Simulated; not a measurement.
# Formation energy of La_Hf in HfO₂

La on a Hf site (La_Hf) in HfO₂ (P2₁/c), in a supercell of 96 atoms. The total energies were computed with r²SCAN. Formation energies are given with chemical potentials of the pure elements. For Hf that is the Hf-rich limit. Other conditions shift all charge states alike, by an amount that depends on the compounds of La too. The solid line is the lowest formation energy, dotted lines continue each charge state, and the slope is the charge.

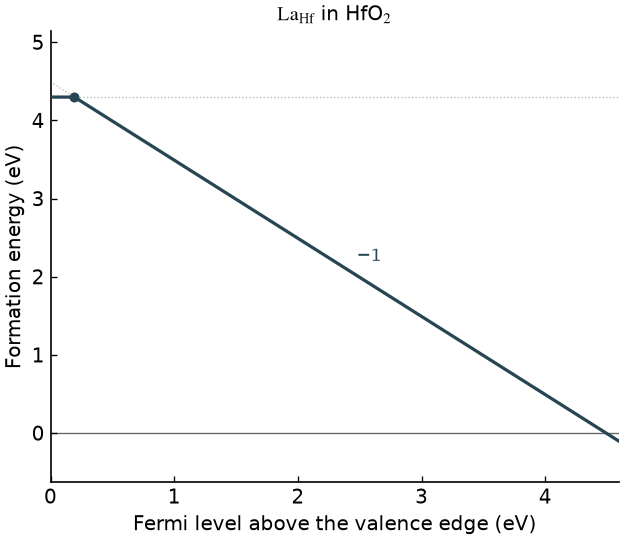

From the valence edge to the conduction edge the lowest charge state goes 0 → −1. The transition level is ε(0/−1) = 0.19 eV above the valence edge. ε(0/−1) lies so close to a band edge that a cell of 96 atoms can't tell it from a shallow level. The formation energy is negative above about 4.5 eV; the crystal would take up the defect until the Fermi level leaves that range.

| charge state | formation energy at the valence edge (eV) | at the conduction edge (eV) |
| --- | --- | --- |
| 0 | 4.30 | 4.30 |
| −1 | 4.49 | −0.10 |

Charge states from +1 to −1 were run. In charge state +1 carriers would sit in a band of the host, so it is left out. The corrections for finite cell size reach 0.08 eV. The gap is 4.60 eV in r²SCAN, as a rule still less than the measured one. The chemical potential of La is that of the pure element; where a compound with the host's elements holds it more firmly, the true limit is lower, which raises all these energies alike and leaves the levels alone.

Measured cost of this study's runs, whether or not they are used above, on shared hosts:

| run | level | formula | atoms | charge | k-mesh | cutoff | hardware | runs | wall time |
| --- | --- | --- | --- | --- | --- | --- | --- | --- | --- |
| relaxation of atoms | r2SCAN | LaHf31O64 | 96 | -1 | 1×1×1 | 500 eV | 1 × NVIDIA H100 80GB HBM3 with 10 threads of AMD EPYC 7R13 (Zen 3) | 1 | 13 s |
| relaxation of atoms | r2SCAN, spin-polarised | LaHf31O64 | 96 | 0 | 1×1×1 | 500 eV | 1 × NVIDIA H100 80GB HBM3 with 10 threads of AMD EPYC 7R13 (Zen 3) | 1 | 37 s |
| relaxation of atoms | r2SCAN | LaHf31O64 | 96 | +1 | 1×1×1 | 500 eV | 1 × NVIDIA H100 80GB HBM3 with 10 threads of AMD EPYC 7R13 (Zen 3) | 1 | 19 s |
| relaxation of atoms | r2SCAN, spin-polarised | LaHf31O64 | 96 | +1 | 1×1×1 | 500 eV | 1 × NVIDIA H100 80GB HBM3 with 10 threads of AMD EPYC 7R13 (Zen 3) | 1 | 36 s |
| relaxation of atoms | r2SCAN | HfO2 | 24 | 0 | 1×2×2 | 500 eV | 10 threads of AMD EPYC 7R13 (Zen 3) | 1 | 7.3 s |
| SCF and bands | r2SCAN | HfO2 | 12 | 0 | 6×6×6 | 500 eV | 10 threads of AMD EPYC 7R13 (Zen 3) | 2 | 27 to 28 s each |
| SCF, from a saved state | r2SCAN | LaHf31O64 | 96 | -1 | 2×2×2 | 500 eV | 1 × NVIDIA H100 80GB HBM3 with 10 threads of AMD EPYC 7R13 (Zen 3) | 1 | 13 s |
| SCF, from a saved state | r2SCAN, spin-polarised | LaHf31O64 | 96 | 0 | 2×2×2 | 500 eV | 1 × NVIDIA H100 80GB HBM3 with 10 threads of AMD EPYC 7R13 (Zen 3) | 3 | 12 to 14 s each |
| SCF and fields at the nuclei, from a saved state | r2SCAN, spin-polarised | LaHf31O64 | 96 | 0 | 2×2×2 | 500 eV | 1 × NVIDIA H100 80GB HBM3 with 10 threads of AMD EPYC 7R13 (Zen 3) | 1 | 28 s |
| SCF, from a saved state | r2SCAN | LaHf31O64 | 96 | +1 | 2×2×2 | 500 eV | 1 × NVIDIA H100 80GB HBM3 with 10 threads of AMD EPYC 7R13 (Zen 3) | 1 | 14 s |
| SCF and fields at the nuclei, from a saved state | r2SCAN, spin-polarised | LaHf31O64 | 96 | +1 | 2×2×2 | 500 eV | 1 × NVIDIA H100 80GB HBM3 with 10 threads of AMD EPYC 7R13 (Zen 3) | 1 | 28 s |
| SCF | r2SCAN | HfO2 | 24 | 0 | 2×4×4 | 500 eV | 10 threads of AMD EPYC 7R13 (Zen 3) | 1 | 8.2 s |
| place-levels (post-processing) | r2SCAN | LaHf31O64 | 96 | 0 | – | – | 10 threads of AMD EPYC 7R13 (Zen 3) | 1 | 0.52 s |

Each time is that of one step. Some steps read the files of earlier runs, which need not all be listed here.
